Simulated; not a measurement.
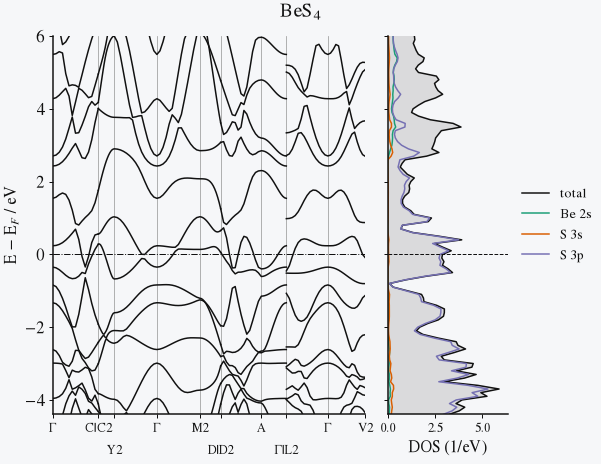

Band structure and density of states. Energies are counted from the Fermi level. The partial curves are projected on Löwdin-orthogonalised atomic shells; they sum to less than the total at higher energies, where shells without a projector contribute.

System: BeS4, space group C2/m, 5 atoms in the cell.

Space group C2/m (No. 12). a = 7.388 Å, b = 4.905 Å, c = 6.292 Å, α = 90.00°, β = 106.46°, γ = 90.00°
```
atom  site  symmetry       x       y       z
  Be    2a       2/m  0.0000  0.0000  0.0000
   S    4i         m  0.2381  0.0000  0.9359
   S    4h         2  0.5000  0.1951  0.5000
```

Method: DFT PBE, scalar-relativistic, plane waves, PAW, no spin polarisation, 10×10×6 k mesh, 420 eV cutoff.

Q: Metal, semiconductor or insulator?

A: A metal: 2 bands cross the Fermi level along this path.

Q: What carries the states at the Fermi level?

A: By projected weight, the states within 0.3 eV of the Fermi level are S 3p almost alone.

Q: Which levels at Γ lie nearest to the Fermi level?

A: At Γ the nearest levels lie 0.35 eV below and 0.24 eV above the Fermi level.

Q: By band count a gap could open at this filling. What closes it?

A: The last band that the electron count would fill rises to 0.29 eV above the Fermi level between C2 and Y2, leaving holes there, and the next band dips to 0.46 eV below it at L2, holding electrons: an overlap of 0.74 eV.

Q: Where is the tallest peak in the window, and which states make it?

A: The tallest peak in the window is at −3.7 eV; by projected weight it is S 3p almost alone.

The structure is an invented one, so it need not be a known or stable phase.

Cost: the PBE single point behind this (5 atoms in its input) needed 1.9 min of wall time on one thread of Intel Xeon Platinum 8488C (Sapphire Rapids), with a peak memory of 0.82 GiB. Launch command: `dft run input.yaml --threads 1 --pin off --max-ram 2560MiB --backend cpu --events-out ev --progress --plain --runs-dir out`. The host was shared, and the program was a development build.
